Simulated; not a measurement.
# The valence band of H6C2SO2 as photoemission sees it, part 3 of 3

Wanted: projected DOS of H6C2SO2, weighted into photoemission and X-ray emission spectra, at several levels of theory.

DFT, PBE, plane-wave PAW, default files, scalar-relativistic (the session's first sound run).

So far. Step 2 (Self-consistent run, DOS and bands): At this level the gap is 6.38 eV on the path. Step 3 (With PBEsol): At this level the gap is 6.26 eV on the path.

### Step 4. With RPBE

This step: DFT, RPBE, plane-wave PAW, default files, scalar-relativistic.

The run is repeated with RPBE on the same cell, to see how much the levels hang on the functional.

input.yaml

```yaml
crystal:
  lattice:
    - [3.564495, -3.96597, 0.0]
    - [3.564495, 3.96597, 0.0]
    - [0.0, 0.0, 7.17658]
  atoms:
    - { symbol: S, position: [0.1443, 0.8557, 0.75] }
    - { symbol: S, position: [0.8557, 0.1443, 0.25] }
    - { symbol: O, position: [0.77852, 0.8771, 0.25] }
    - { symbol: O, position: [0.22148, 0.1229, 0.75] }
    - { symbol: O, position: [0.8771, 0.77852, 0.75] }
    - { symbol: O, position: [0.1229, 0.22148, 0.25] }
    - { symbol: C, position: [0.71864, 0.28136, 0.05721] }
    - { symbol: C, position: [0.28136, 0.71864, 0.55721] }
    - { symbol: C, position: [0.28136, 0.71864, 0.94279] }
    - { symbol: C, position: [0.71864, 0.28136, 0.44279] }
    - { symbol: H, position: [0.48639, 0.76513, 0.93668] }
    - { symbol: H, position: [0.51361, 0.23487, 0.43668] }
    - { symbol: H, position: [0.76513, 0.48639, 0.06332] }
    - { symbol: H, position: [0.23487, 0.51361, 0.56332] }
    - { symbol: H, position: [0.51361, 0.23487, 0.06332] }
    - { symbol: H, position: [0.48639, 0.76513, 0.56332] }
    - { symbol: H, position: [0.23487, 0.51361, 0.93668] }
    - { symbol: H, position: [0.76513, 0.48639, 0.43668] }
    - { symbol: H, position: [0.79577, 0.20423, 0.93325] }
    - { symbol: H, position: [0.20423, 0.79577, 0.43325] }
    - { symbol: H, position: [0.20423, 0.79577, 0.06675] }
    - { symbol: H, position: [0.79577, 0.20423, 0.56675] }
kpoints:
  mp_grid: { grid: [4, 4, 4] }
  band_path:
    path:
      - [[0.0, 0.0, 0.0], [-0.5, 0.5, 0.0], [-0.451947, 0.548053, 0.0]]
      - [[0.451947, 0.451947, 0.0], [0.0, 0.0, 0.0], [0.0, 0.0, 0.5], [0.451947, 0.451947, 0.5]]
      - [[-0.451947, 0.548053, 0.5], [-0.5, 0.5, 0.5], [-0.5, 0.5, 0.0]]
      - [[0.0, 0.0, 0.0], [0.0, 0.5, 0.0], [0.0, 0.5, 0.5]]
    npoints: 6
scf:
  occupations: { method: fermi_dirac, width: 0.02 }
  n_extra_bands: 40
hamiltonian:
  xc: rpbe
  pseudopotentials: { kind: paw }
output:
  forces: true
  stress: true
  dos:
    projected:
      site_lists:
        S1: [0, 1]
        O3: [2, 3, 4, 5]
        C7: [6, 7, 8, 9]
        H11: [10, 11, 12, 13, 14, 15, 16, 17]
        H19: [18, 19, 20, 21]
    de: 0.05
    e_range: [-30, 12]
    nscf_kmesh: { grid: [8, 8, 6] }
  fatbands: true
```

Run with:

```sh
$ dft run input.yaml --threads 2 --pin off --max-ram 4096MiB --backend cpu --events-out ev --progress --plain --runs-dir out
```

Numbers of over 12 decimals in the logs are rounded to 6 here.

Log:

```text
[...]
Crystal: 22 atoms, lattice volume = 202.906 Å³
Basis set: ecut = 420 eV, 3941 PW (Γ), exchange–correlation on 72×72×96 points (8 copies of the dense FFT grid, shifted against one another)
Bands: 72, of which v1, the nominal top of the filled ones, is band 32 counted from 1 (31 counted from 0)
Symmetry: 8 space group operations
[...]
k-points: 21 of 64
[...]
SCF iter   1: F=—  HF=-5288.512617 eV  |F-HF|=—  |Δ(HF+E_count)|=         —  Δρ=7.12e-3  dr2=1.03e-1  ethr=1.77e-3  ⟨swp⟩=6.0  Hψ=7776  notcnv=0  defer=257
[...]
SCF iter   8: F=-5288.491147 eV  HF=-5288.491147 eV  |F-HF|=6.43e-9  |Δ(HF+E_count)|=   2.05e-7  Δρ=1.31e-6  dr2=3.08e-9  ethr=1.56e-10  ⟨swp⟩=15.5  Hψ=10447  notcnv=0
SCF 1 converged in 8 iterations: F = -5288.491147 eV  dr2 = 3.08e-9
[...]
SCF converged after 8 iterations
Free energy (F): -5288.491147 eV
[...]
Internal energy: -5288.491147 eV  (E = F + TS)
E sigma→0 (E₀):  -5288.491147 eV
Fermi energy:    3.373058 eV
[...]
--- Forces (eV/Å), atoms counted from 1 ---
  atom   1  S      0.00000000    -1.28528448     0.00000000
  atom   2  S      0.00000000     1.28528448     0.00000000
  atom   3  O     -1.44411625    -0.87954053     0.00000000
  atom   4  O      1.44411625     0.87954053     0.00000000
  atom   5  O     -1.44411625     0.87954053     0.00000000
  atom   6  O      1.44411625    -0.87954053     0.00000000
  atom   7  C      0.00000000     0.75128759     0.07056096
  atom   8  C      0.00000000    -0.75128759     0.07056096
  atom   9  C      0.00000000    -0.75128759    -0.07056096
  atom  10  C      0.00000000     0.75128759    -0.07056096
  atom  11  H     -0.09120813     0.12120561     0.00744040
  atom  12  H      0.09120813    -0.12120561     0.00744040
  atom  13  H     -0.09120813    -0.12120561    -0.00744040
  atom  14  H      0.09120813     0.12120561    -0.00744040
  atom  15  H      0.09120813    -0.12120561    -0.00744040
  atom  16  H     -0.09120813     0.12120561    -0.00744040
  atom  17  H      0.09120813     0.12120561     0.00744040
  atom  18  H     -0.09120813    -0.12120561     0.00744040
  atom  19  H     -0.00000000    -0.23606055    -0.35950672
  atom  20  H     -0.00000000     0.23606055    -0.35950672
  atom  21  H     -0.00000000     0.23606055     0.35950672
  atom  22  H     -0.00000000    -0.23606055     0.35950672
  max |Σ_I F_I| component: 1.11e-16 eV/Å
--- Stress (GPa, compression-positive) ---
        8.518423       0.000000       0.000000
        0.000000       6.492384       0.000000
        0.000000       0.000000       5.570630
  P = ⅓ Tr σ = 6.8605 GPa (68.605 kbar)
--- Band table (eV; the first three rows and the last of 21) ---
  k-point 0: bands = [... 28 lower, -0.7583, -0.6210, -0.2701, 0.0777, 6.6620, 7.0717, 7.1043, 7.3128, ... 36 higher]
  k-point 1: bands = [... 28 lower, -0.7060, -0.5358, -0.3096, -0.0811, 6.8480, 7.2535, 7.2747, 7.7869, ... 36 higher]
  k-point 2: bands = [... 28 lower, -0.4185, -0.4185, -0.4120, -0.4120, 7.2188, 7.2188, 7.7174, 7.7174, ... 36 higher]
  k-point 20: bands = [... 28 lower, -0.3088, -0.3088, -0.1127, -0.1127, 7.9281, 7.9281, 8.2493, 8.2493, ... 36 higher]
```

Run time: 54 s. Hardware: 2 threads of Arm Neoverse V2, shared host; peak memory 0.81 GiB.

Numbers from this step:

```yaml
free_energy: -5288.4911 eV
fermi_energy: 3.373 eV
pressure: 6.860 GPa
gap_on_the_k_mesh: 6.584 eV
share_of_occupied_states_in_no_projected_shell: 0.019 of the occupied states in the window
gap_on_the_path: 6.584 eV
least_direct_gap_on_the_path: 6.584 eV
```

The electronic bands at the labelled points (eV, zero at the valence-band maximum; v1 is the highest filled band, c1 the lowest empty one):

```
     point     v4     v3     v2     v1
         Γ  -0.84  -0.70  -0.35   0.00
         Y  -0.54  -0.34  -0.20  -0.15
        C0  -0.54  -0.35  -0.21  -0.15
jump to Σ0  -0.54  -0.35  -0.21  -0.15
         Γ  -0.84  -0.70  -0.35   0.00
         Z  -0.50  -0.50  -0.49  -0.49
        A0  -0.40  -0.40  -0.19  -0.19
jump to E0  -0.40  -0.40  -0.19  -0.19
         T  -0.39  -0.39  -0.19  -0.19
         Y  -0.54  -0.34  -0.20  -0.15
 jump to Γ  -0.84  -0.70  -0.35   0.00
         S  -0.51  -0.49  -0.28  -0.17
         R  -0.52  -0.52  -0.22  -0.22
```

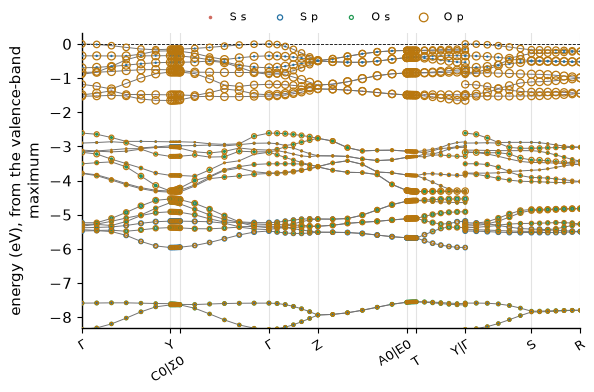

Electronic bands along the path; dots are coloured as in the legend, and their area grows with the weight.

Side by side:

```
                         quantity  this run  base run  difference
             gap on the path (eV)    6.5843    6.3785       0.206
least direct gap on the path (eV)    6.5843    6.3785       0.206
           gap on the k-mesh (eV)    6.5843    6.3785       0.206
```

The two runs differ clearly in the gap on the path: 6.58 eV against 6.38 eV.

At this level the gap is 6.58 eV on the path.

### Step 5. Another try

In this try the input is made faulty on purpose, to show what that does.

This step: DFT, PBE, plane-wave PAW, default files, scalar-relativistic; changed: crystal.atoms[0].spin = 2.0, scf.max_iter = 100.

input.yaml: that of step 4 with these lines changed.

```diff
@@ -6,3 +6,3 @@
   atoms:
-    - { symbol: S, position: [0.1443, 0.8557, 0.75] }
+    - { symbol: S, position: [0.1443, 0.8557, 0.75], spin: 2.0 }
     - { symbol: S, position: [0.8557, 0.1443, 0.25] }
@@ -30,9 +30,2 @@
   mp_grid: { grid: [4, 4, 4] }
-  band_path:
-    path:
-      - [[0.0, 0.0, 0.0], [-0.5, 0.5, 0.0], [-0.451947, 0.548053, 0.0]]
-      - [[0.451947, 0.451947, 0.0], [0.0, 0.0, 0.0], [0.0, 0.0, 0.5], [0.451947, 0.451947, 0.5]]
-      - [[-0.451947, 0.548053, 0.5], [-0.5, 0.5, 0.5], [-0.5, 0.5, 0.0]]
-      - [[0.0, 0.0, 0.0], [0.0, 0.5, 0.0], [0.0, 0.5, 0.5]]
-    npoints: 6
 scf:
@@ -40,4 +33,5 @@
   n_extra_bands: 40
+  max_iter: 100
 hamiltonian:
-  xc: rpbe
+  xc: pbe
   pseudopotentials: { kind: paw }
@@ -57,2 +51 @@
     nscf_kmesh: { grid: [8, 8, 6] }
-  fatbands: true
```

Log:

```text
Error: inconsistent input (magnetization.spin_polarized): false but per-atom `spin:`, `per_species`, `initial_magnetization`, `magnetic_field`, or `spin_locking` is set
```

Run time: 0.02 s. Hardware: 2 threads; peak memory 0.031 GiB.

The program refused the input before any cycle.

The program's message: “Error: inconsistent input (magnetization.spin_polarized): false but per-atom `spin:`, `per_species`, `initial_magnetization`, `magnetic_field`, or `spin_locking` is set”

The change that led to it: crystal.atoms[0].spin = 2.0.

### Step 6. What came out

| Quantity | Value |
| --- | --- |
| least gap on the mesh and the path | 6.38 eV |
| strongest listed peak within 13 eV of the zero, at 1486.7 eV | 5.2 eV binding, mostly O 2s |
| PBE (53 s on 2 threads) | gap 6.38 eV, highest Al Kα peak within 13 eV at 5.2 eV (O 2s) |
| PBEsol (55 s on 2 threads) | gap 6.26 eV, highest Al Kα peak within 13 eV at 5.2 eV (O 2s) |
| RPBE (54 s on 2 threads) | gap 6.58 eV, highest Al Kα peak within 13 eV at 7.7 eV (O 2s) |

H6C2SO2 is an insulator or semiconductor at the base level (gap 6.38 eV), and its valence spectrum changes with photon energy as the shells' cross sections do. At 1486.7 eV the valence spectrum has its highest listed peaks within 13 eV at 0.4 eV (O 2p), 5.2 eV (O 2s), 7.7 eV (mixed, O 2s leading), 11.4 eV (C 2s) and 12.9 eV (mixed, O 2s leading). The shell named is the one with most of the intensity, cross sections included, not always the one with most states there. In the main run, from 1486.7 eV towards hard X-rays the S 3s share grows by 17 points, as its cross section falls more slowly with photon energy than those of the shells it gains on. With PBEsol, the gap on the path moves from 6.38 to 6.26 eV. With RPBE, the gap on the path moves from 6.38 to 6.58 eV. At 60 eV the area is led by O 2p (60 %), at 9251.7 eV by O 2s (53 %), since cross sections fall faster with photon energy for shells of higher angular momentum. These are Kohn–Sham levels; self-energy shifts and satellites are missing. Each run has its own recipe for the spectra (widths, photon energies, in some runs the light), so peak heights and places can differ between runs for that reason too. Semilocal Kohn–Sham gaps are too small as a rule.

[Logs are printed without paths, hosts, clocks, repeated set-up lines and the standing remarks that a program may print on its own settings, such as how far it seeks lower states.]

[Hosts, paths, dates, database ids (printed as entryN), source tags and the programs' standing remarks are cut or masked in the printed files.]

[Maps of the electrostatic potential energy from the program leave out the sawtooth potential of an applied field or a dipole correction, so their vacuum need not be flat; work functions include it.]

[Peak lists hold at most the 14 tallest peaks of each spectrum; further lines can be left out.]
